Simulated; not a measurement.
# Hf: Eliashberg function

Hf, cubic, space group Fm3̄m (No. 225); a = 4.338 Å. Computed with LDA: phonons by linear response on 4 × 4 × 4 wavevectors.

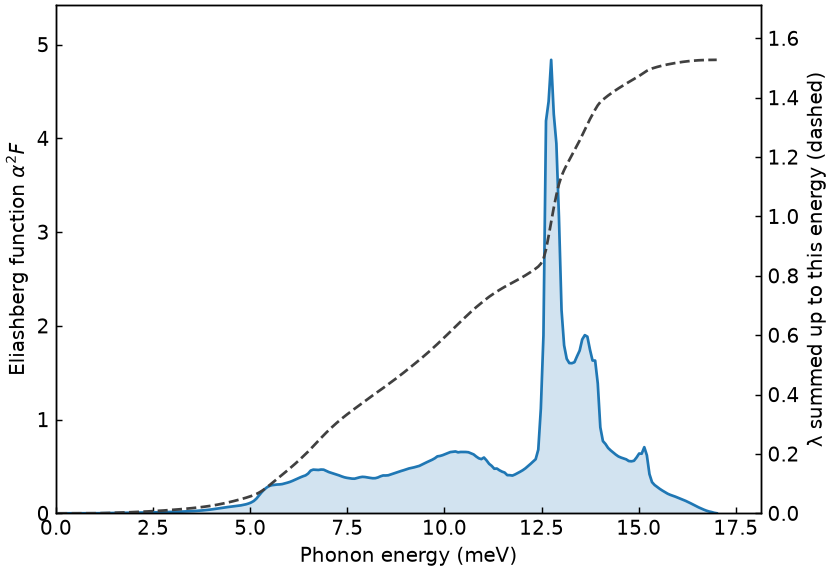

α²F counts the phonons at each energy, weighted by how strongly they scatter electrons at the Fermi level; λ is twice the integral of α²F(ω)/ω. The dashed line ends at λ = 1.53. Phonons under 11.6 meV supply half of it. The logarithmic mean of the phonon energies, weighted by the coupling, is 10.0 meV. With μ* = 0.1 for the Coulomb repulsion the Allen–Dynes formula turns these numbers into a superconducting transition near 15 K, an estimate that depends strongly on λ and μ*.

Spin–orbit coupling is left out; with Hf in the crystal it can change these values noticeably.

This is not the usual form of Hf, which has the space group P6₃/mmc.

The run (DFPT phonons and electron-phonon coupling, LDA, Hf, 1 atom, k-mesh 12×12×12, cutoff 680.3 eV, q-mesh 4×4×4) took 2.3 min on 4 threads of Arm Neoverse V1, shared host.
